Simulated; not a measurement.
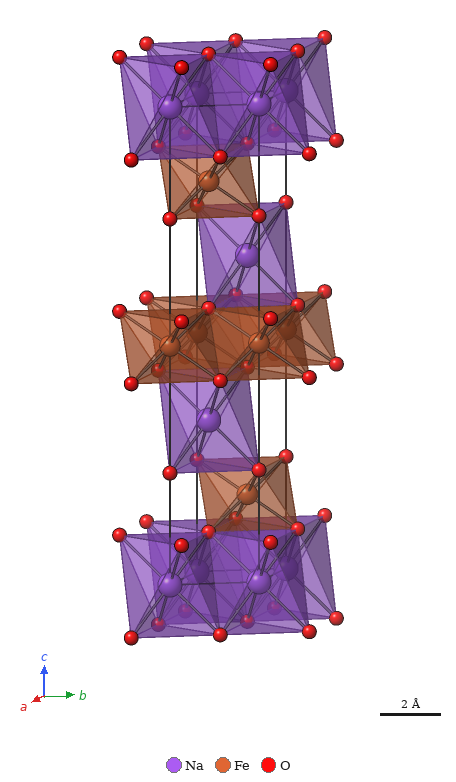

The structure as given in the input (polyhedral view of the cell 3 times as large as that of the calculation, set on its symmetry axes, seen slightly off an axis; polyhedra are completed across the faces of the cell).

# Single-point calculation, with input and output: NaFeO2

System: NaFeO2 (4 atoms in the cell).
Method: DFT PBE+U, scalar-relativistic, plane waves, PAW, Ueff = 5.3 eV on Fe d, spin-polarised.

The structure derives from an entry of the Crystallography Open Database. Figures and captions count atoms from 1; the log counts them from 0 in places.

### Log
```
Warning: where an SCF of this run starts from atoms to list the orders of its open shells, Fe (site 1, from 0) starts with 4.00 μB on its 3d shell, in the place of the 4.40 μB that the deck gives it: its open shells can hold no more by Hund's first rule. To start from spheres of the given moment, type scf.initial_density.shell_occupations: []
basis.fft_grid_basis auto: the FFT boxes are laid along the combinations [[1, 0, -1], [0, 1, -1], [0, 0, 1]] of the cell's own vectors, 3.074, 3.074 and 5.712 Å long. The dense box has 24×24×40 points. Along the cell's own vectors, as sized, it would have 40×40×40, 2.78 times as many. Of the 12 symmetry operations that the crystal satisfies within crystal.symmetry.tolerance (time reversal apart; of a slab, those that keep its plane) the dense box along the cell's own vectors carries 12, and the one as laid loses 8 of those. basis.fft_grid_basis: typed keeps the cell's own vectors: state it where this run's energies or levels are differenced outside the engine with another run's, or held beside a run that keeps those vectors.
Na: projections on atomic orbitals take those of the free atom [He] 2s2 2p6 3s1, of charge +0.00 (hamiltonian.pseudopotentials.projection_atoms); the dataset's partial waves leave at most 1.8e-8 of an orbital's norm unspanned inside its sphere
Fe: projections on atomic orbitals take those of the free atom [Ne] 3s2 3p6 3d6 4s2, of charge +0.00 (hamiltonian.pseudopotentials.projection_atoms); the dataset's partial waves leave at most 1.1e-6 of an orbital's norm unspanned inside its sphere
O: projections on atomic orbitals take those of the free atom [He] 2s2 2p4, of charge +0.00 (hamiltonian.pseudopotentials.projection_atoms); the dataset's partial waves leave at most 1.9e-8 of an orbital's norm unspanned inside its sphere
Engine: dft, x86_64-unknown-linux-gnu
Pseudopotentials: kind: paw
Pseudopotential: Na, paw, valence charge 9, recommended cutoff 420 eV (normal), Na.paw
Pseudopotential: Fe, paw, valence charge 16, recommended cutoff 420 eV (normal), Fe.paw
Pseudopotential: O, paw, valence charge 6, recommended cutoff 420 eV (normal), O.paw
Functional definition: PBE
  parameter kappa = 0.804
  parameter beta = 0.06672455060314922
  exchange = pbe_x(kappa = kappa, mu = beta*pi^2/3)
  correlation = pbe_c(beta = beta)
Crystal: 4 atoms, lattice volume = 44.437 Å³
Basis set: ecut = 420 eV, 853 PW (Γ), FFT grids on a1−a3, a2−a3, a3, exchange–correlation on 48×48×80 points (8 copies of the dense FFT grid, shifted against one another)
Bands: 26, of which v1, the nominal top of the filled ones, is band 19 counted from 1 (18 counted from 0)
Symmetry: 12 space group operations
Space group: R-3m (ITA 166), of the structure as read, at distance tolerance 3.5e-5 Å
Magnetic group: BNS 166.97 (UNI 1327), of the structure as read, at distance tolerance 3.5e-5 Å
k-points: 189 of 1728
Non-local potential: Na, projectors of the file, l = 0: 3, l = 1: 2, l = 2: 1
Non-local potential: Fe, projectors of the file, l = 0: 3, l = 1: 2, l = 2: 3, l = 3: 1
Non-local potential: O, projectors of the file, l = 0: 2, l = 1: 2, l = 2: 1
PAW form: soft (Blöchl's): semilocal exchange-correlation on the pseudo side does not see the compensation charge
PAW one-centre angular grid: Na, 110 points (default); XC on 64 Gauss nodes
PAW one-centre angular grid: Fe, 590 points (default); XC on 64 Gauss nodes
PAW one-centre angular grid: O, 110 points (default); XC on 64 Gauss nodes
Initial density: superposition of atomic densities (chi_scale 0.1, normalization cell, long waves kept (reshape's long-wave potential 0.12 eV rms))
Starting moments: Σ|m| = 5.06 μB on 3 of 4 sites
Initial wavefunctions: pseudopotential atomic-orbital guess
Functional: x = pbe(κ = 0.804, μ = 0.2195149727645171), c = pbe(β = 0.06672455060314922)
SCF iter   1: F=—  HF=-7100.555670 eV  |F-HF|=—  |Δ(HF+E_count)|=         —  Δρ=4.82e-2 (↑4.82e-2 ↓4.15e-2)  dr2=2.23e0  dr2_m=2.54e-1  M=5.000 μB ∫|m|=5.000 μB  β_m=0.30  ethr=3.10e-3  ⟨swp⟩=5.2  Hψ=38106  notcnv=0
preconditioner: auto → none  [insulator: Δε(μ)=1.025 eV  Ē_g=18.093 eV  σ=0.020 eV  W_gap=1.00  n_scr=16 (ndim 8)  ℏωp=28.9 eV  f_vac=0.000  D(μ)=0.00/eV (n_scr^D=0)  ε∞_Penn≈3.6]
SCF iter   2: F=—  HF=-7100.146627 eV  |F-HF|=—  |Δ(HF+E_count)|=   4.09e-1  Δρ=2.66e-2 (↑2.54e-2 ↓2.66e-2)  dr2=5.18e-1  dr2_m=1.27e-1  M=5.000 μB ∫|m|=5.000 μB  β_m=0.30  ethr=3.10e-3  ⟨swp⟩=2.0  Hψ=20028  notcnv=0  defer=771
SCF iter   3: F=—  HF=-7100.210883 eV  |F-HF|=—  |Δ(HF+E_count)|=   6.43e-2  Δρ=1.50e-2 (↑1.24e-2 ↓1.50e-2)  dr2=7.56e-2  dr2_m=4.49e-2  M=5.000 μB ∫|m|=5.000 μB  β_m=0.30  ethr=1.40e-3  ⟨swp⟩=2.5  Hψ=16706  notcnv=0  defer=771
SCF iter   4: F=—  HF=-7100.302883 eV  |F-HF|=—  |Δ(HF+E_count)|=   9.20e-2  Δρ=1.29e-2 (↑6.32e-3 ↓1.29e-2)  dr2=3.23e-2  dr2_m=3.01e-2  M=5.000 μB ∫|m|=5.000 μB  β_m=0.30  ethr=2.04e-4  ⟨swp⟩=2.8  Hψ=18041  notcnv=0  defer=771
SCF iter   5: F=—  HF=-7100.352840 eV  |F-HF|=—  |Δ(HF+E_count)|=   5.00e-2  Δρ=7.42e-3 (↑4.70e-3 ↓7.42e-3)  dr2=3.03e-3  dr2_m=1.38e-2  M=5.000 μB ∫|m|=5.000 μB  β_m=0.30  ethr=8.72e-5  ⟨swp⟩=2.5  Hψ=14527  notcnv=0  defer=771
SCF iter   6: F=—  HF=-7100.377358 eV  |F-HF|=—  |Δ(HF+E_count)|=   2.45e-2  Δρ=4.54e-3 (↑4.18e-3 ↓4.54e-3)  dr2=1.86e-4  dr2_m=7.67e-3  M=5.000 μB ∫|m|=5.000 μB  β_m=0.30  ethr=8.18e-6  ⟨swp⟩=2.0  Hψ=17360  notcnv=0  defer=766
SCF iter   7: F=—  HF=-7100.389537 eV  |F-HF|=—  |Δ(HF+E_count)|=   1.22e-2  Δρ=3.23e-3 (↑3.09e-3 ↓3.23e-3)  dr2=3.37e-5  dr2_m=4.04e-3  M=5.000 μB ∫|m|=5.000 μB  β_m=0.30  ethr=5.04e-7  ⟨swp⟩=2.0  Hψ=18291  notcnv=0  defer=764
Mixer restart at iter 7: flushing history
spin-set hold released at iteration 7 (site moments contracting): the magnetisation degrees of freedom join the quasi-Newton model from the next iteration; the mixer history was flushed
SCF iter   8: F=—  HF=-7100.396299 eV  |F-HF|=—  |Δ(HF+E_count)|=   6.76e-3  Δρ=2.36e-3 (↑2.23e-3 ↓2.36e-3)  dr2=9.28e-5  dr2_m=2.11e-3  M=5.000 μB ∫|m|=5.000 μB  β_m=0.65  ethr=9.12e-8  ⟨swp⟩=2.1  Hψ=17738  notcnv=0  defer=761
SCF iter   9: F=—  HF=-7100.405668 eV  |F-HF|=—  |Δ(HF+E_count)|=   9.37e-3  Δρ=1.27e-3 (↑1.26e-3 ↓1.27e-3)  dr2=2.54e-3  dr2_m=2.86e-5  M=5.000 μB ∫|m|=5.001 μB  β_m=0.52  ethr=9.12e-8  ⟨swp⟩=3.0  Hψ=24045  notcnv=0  defer=766
SCF iter  10: F=—  HF=-7100.405316 eV  |F-HF|=—  |Δ(HF+E_count)|=   3.53e-4  Δρ=1.31e-3 (↑1.55e-4 ↓1.31e-3)  dr2=6.04e-4  dr2_m=2.08e-4  M=5.000 μB ∫|m|=5.001 μB  β_m=0.61  ethr=9.12e-8  ⟨swp⟩=2.7  Hψ=21140  notcnv=0  defer=762
SCF iter  11: F=—  HF=-7100.405371 eV  |F-HF|=—  |Δ(HF+E_count)|=   5.53e-5  Δρ=5.46e-4 (↑3.76e-5 ↓5.46e-4)  dr2=1.14e-4  dr2_m=3.16e-5  M=5.000 μB ∫|m|=5.001 μB  β_m=0.81  ethr=9.12e-8  ⟨swp⟩=2.0  Hψ=16517  notcnv=0  defer=760
SCF iter  12: F=—  HF=-7100.405375 eV  |F-HF|=—  |Δ(HF+E_count)|=   3.58e-6  Δρ=1.12e-4 (↑3.80e-5 ↓1.12e-4)  dr2=9.14e-6  dr2_m=1.70e-6  M=5.000 μB ∫|m|=5.001 μB  β_m=0.64  ethr=9.12e-8  ⟨swp⟩=2.0  Hψ=15474  notcnv=0  defer=760
iter 13 met the thresholds in force, and the SCF goes on: an eigenvalue changes by 1.07 meV, over its tolerance of 0.50 meV (output.eigenvalues, Limitations)
SCF iter  13: F=-7100.405373 eV  HF=-7100.405373 eV  |F-HF|=7.27e-8  |Δ(HF+E_count)|=   1.37e-6  Δρ=1.39e-5 (↑5.29e-6 ↓1.39e-5)  dr2=9.59e-8  dr2_m=2.47e-8  M=5.000 μB ∫|m|=5.001 μB  β_m=0.58  ethr=2.70e-10  ⟨swp⟩=8.6  Hψ=50327  notcnv=0
SCF iter  14: F=-7100.405373 eV  HF=-7100.405373 eV  |F-HF|=2.80e-10  |Δ(HF+E_count)|=   1.65e-8  Δρ=3.05e-6 (↑2.26e-6 ↓3.05e-6)  dr2=2.22e-9  dr2_m=2.41e-9  M=5.000 μB ∫|m|=5.001 μB  ethr=2.59e-10  ⟨swp⟩=2.0  Hψ=28348  notcnv=0
SCF 1 converged in 14 iterations: F = -7100.405373 eV  dr2 = 2.22e-9
  greatest PAW one-centre occupation: 1.002 electrons in one spin orbital (limit 2), on the Fe atom at site 1 (counted from 0), in its partial waves of l = 1
```

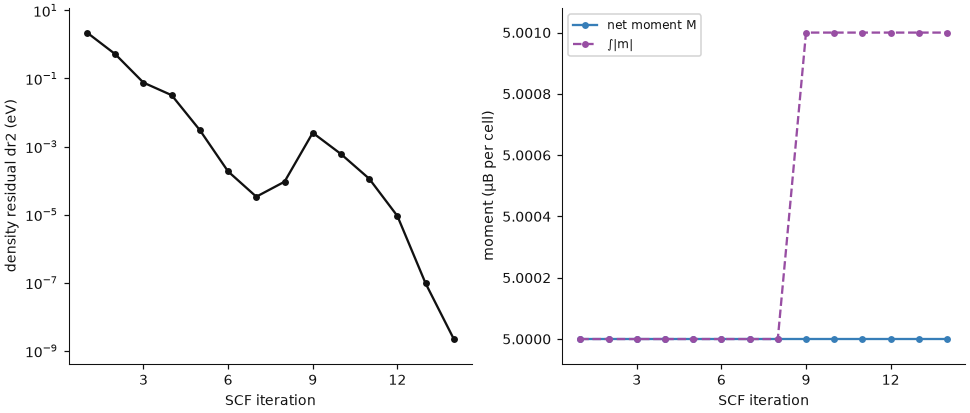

Convergence of the self-consistent field: density residual dr2 and magnetic moment against the SCF iteration. The residual falls unevenly and jumps up by a factor of two or more 2 times on the way down. The net moment stays at 5.0 μB per cell.

```
NSCF: frozen V_eff on 32 k-points
NSCF: frozen V_eff on 32 k-points
NSCF: frozen V_eff on 32 k-points
NSCF: frozen V_eff on 32 k-points
NSCF: frozen V_eff on 13 k-points
NSCF: frozen V_eff on 8 k-points
NSCF: frozen V_eff on 8 k-points
NSCF: frozen V_eff on 8 k-points
NSCF: frozen V_eff on 5 k-points
NSCF: frozen V_eff on 3 k-points
SCF converged after 14 iterations
an eigenvalue changed by more than its tolerance at an iteration that met the thresholds in force, so the SCF went on 1 time: the last check found none over its tolerance
Magnetization: 5.0000 μB (21.0000 up, 16.0000 down)
Absolute magnetization: 5.0007 μB (∫|ρ↑−ρ↓|, with the PAW one-centre terms)
Spin contamination: 0.0035 ħ² per cell (⟨S²⟩ above its minimum at these occupations)
Per-site moments (μB) at R_I (Å): [(0.007684308441652303, 0.9901177217034451), (4.00173903811142, 0.8610852950389785), (0.3021796672782636, 0.8610852950389788), (0.30217966727826334, 0.8610852950389785)]
Free energy (F): -7100.405373 eV
Harris-Foulkes:  -7100.405373 eV  (|F-HF|=2.80e-10)
Internal energy: -7100.405373 eV  (E = F + TS)
E sigma→0 (E₀):  -7100.405373 eV
Fermi energy:    9.161926 eV
--- Per-component energies (eV) ---
  E_band       = -565.562986
  E_kinetic    = 804.094501
  E_local      = -4587.911932  (includes V_loc(G=0)·N_el)
  E_nonlocal   = 436.434266
  E_hartree    = 1793.611277
  E_xc         = -301.857414
  E_vxc        = -386.670869  (∫ρ·V_xc dr)
  E_hubbard    = 1.637960  (on-site DFT+U / exact-exchange correction)
  E_vhub       = -12.050932  (the Hubbard potential's part of the band-sum identity)
  E_paw        = -1944.838851  (= ΣΔE_a)
  E_vpaw       = -406.682679  (= ΣTr[D̂ρ^β])
  E_aug_tail   = 0.005314  (compensation charges beyond the density's cutoff)
  E_ewald      = -3301.580492
  E_smearing   = -0.000000  (= −TS)
  E_closure    = 0.000000  (closes the sum)
  Σ components = -7100.405373   (vs F -7100.405373, Δ=0.00e0)
--- Forces (eV/Å), atoms counted from 1 ---
  atom   1  Na    -0.00000000     0.00000000     0.00000000
  atom   2  Fe     0.00000000     0.00000000    -0.00000000
  atom   3  O      0.00000000    -0.00000000     0.00092953
  atom   4  O     -0.00000000     0.00000000    -0.00092953
  max |Σ_I F_I| component: 3.47e-18 eV/Å
--- Stress (GPa, compression-positive) ---
        0.024262       0.000000      -0.000000
        0.000000       0.024262      -0.000000
       -0.000000      -0.000000      -0.005414
  P = ⅓ Tr σ = 0.0144 GPa (0.144 kbar)
--- Band table (eV; the first three rows and the last of 378) ---
  k-point 0 ↑: bands = ["-83.1797", "-49.1800", "-49.0859", "-49.0859", "-41.6503", "-13.6176", "-13.5097", "-13.5097", "-9.7981", "-8.4806", "0.0611", "0.3025", "0.3025", "1.1016", "1.1016", "4.7352", "6.9538", "7.0806", "7.0806", "8.1401", "8.1401", "11.5752", "15.3493", "17.5839", "23.6329", "23.6329"]
  k-point 1 ↑: bands = ["-83.1794", "-49.1798", "-49.0881", "-49.0865", "-41.6491", "-13.6123", "-13.5252", "-13.5125", "-9.7344", "-8.5025", "0.1150", "0.3262", "0.3502", "1.0824", "1.0878", "4.7290", "6.7862", "6.9901", "7.0343", "7.8981", "8.1096", "11.9526", "15.6483", "17.6369", "22.8910", "23.7617"]
  k-point 2 ↑: bands = ["-83.1787", "-49.1790", "-49.0940", "-49.0879", "-41.6459", "-13.5977", "-13.5665", "-13.5202", "-9.5588", "-8.5578", "0.2290", "0.4086", "0.4751", "1.0433", "1.0639", "4.6829", "6.2195", "6.8787", "7.0601", "7.2794", "8.0526", "12.8537", "16.3552", "17.7986", "21.5254", "22.4723"]
  k-point 188 ↓: bands = ["-78.1545", "-44.2586", "-44.1794", "-44.1794", "-41.6436", "-13.6152", "-13.5033", "-13.5033", "-9.0895", "-8.1627", "4.5293", "5.4736", "5.4736", "6.2002", "7.5465", "7.5465", "10.3841", "10.3841", "10.8913", "11.6247", "11.6247", "14.3568", "14.4776", "17.9365", "23.5006", "24.4530"]
Occupation matrices written to [file]
--- Löwdin populations: 4 sites ---
  site symbol       q [e]    m [muB]
     0     Na      8.2854     0.0107
     1     Fe     14.3691     4.1498
     2      O      7.0674     0.4078
     3      O      7.0674     0.4078
  spilling = 0.005696 (of n_electrons = 37.000000)
```

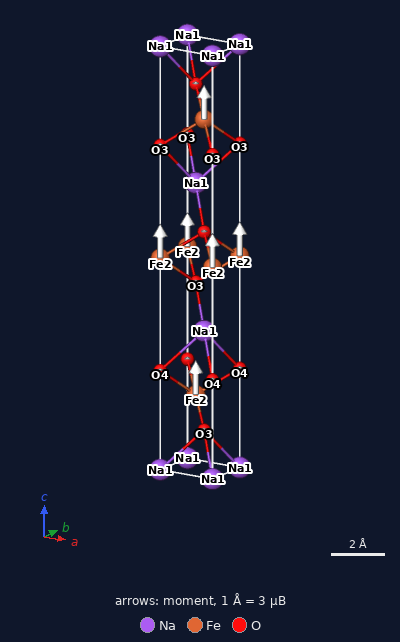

Magnetic moments of the sites as white arrows (ball-and-stick view of the cell 3 times as large as that of the calculation, set on its symmetry axes, seen slightly off an axis; atoms are numbered from 1 in the order of the input); small moments hardly show. The run is collinear, so the axis drawn is arbitrary. Site moments: Fe2 (4.00 μB); O3, O4 (0.30 μB). They are counted near the atoms and needn't add up to the moment of the cell.

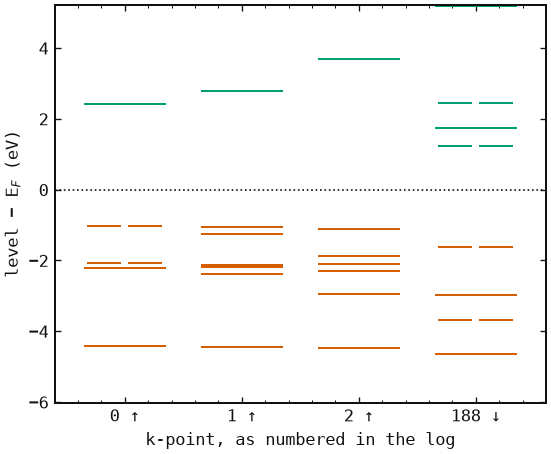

Kohn–Sham levels near the Fermi level (dotted) at the few k-points that the log prints; levels within 0.02 eV of each other stand side by side. Among these points the highest filled and lowest empty levels are 2.24 eV apart; the gap on the full mesh, 1.93 eV, has an edge at a point that isn't printed.

This output came from the following input.

### Input file
```yaml
crystal:
  lattice:
    - [1.5370525294, 0.8874176916, 5.4296750268]
    - [-1.5370525294, 0.8874176916, 5.4296750268]
    - [0.0, -1.7748353832, 5.4296750268]
  atoms:
    - { symbol: Na, position: [0.0, 0.0, 0.0] }
    - { symbol: Fe, position: [0.5, 0.5, 0.5], spin: 4.4 }
    - { symbol: O, position: [0.7658721617, 0.7658721617, 0.7658721617], spin: 0.33 }
    - { symbol: O, position: [0.2341278383, 0.2341278383, 0.2341278383], spin: 0.33 }
basis:
  ecutwfc: 420
kpoints:
  mp_grid: { grid: [12, 12, 12] }
  band_path: { path: [VBM, CBM], npoints: 2 }
hamiltonian:
  xc: pbe
  hubbard: { sites: [{ species: Fe, l: d, u_eff: 5.3 }] }
scf:
  occupations: { method: gaussian, width: 0.02 }
output:
  forces: true
  stress: true
  eigenvalues: true
  populations: true
magnetization:
  spin_polarized: true
```

Command:
```bash
dft run input.yaml --threads 2 --pin off --max-ram 5120MiB --backend cpu --events-out ev --progress --plain --runs-dir out
```

### Summary

| quantity | value |
| --- | --- |
| outcome | converged |
| space group (tolerance 0.01 Å) | R-3m (166) |
| electrons treated | 37 |
| free energy | −7100.4054 eV |
| Fermi energy | 9.162 eV |
| gap on the k-point mesh | 1.93 eV |
| gap on the band path | 1.93 eV |
| net moment of the cell | 5.00 μB |
| integrated absolute moment | 5.00 μB |
| pressure | 0.01 GPa |
| largest force (length of the vector) | 0.001 eV/Å |
| hardware | 2 threads of Intel Xeon @ 2.50GHz (Skylake/Cascade Lake), 192 GiB of memory available, shared host |
| wall time | 45 s (CPU time 82 s) |
| peak memory | 0.76 GiB |

### Remarks

The electronic state found may not be the lowest one.
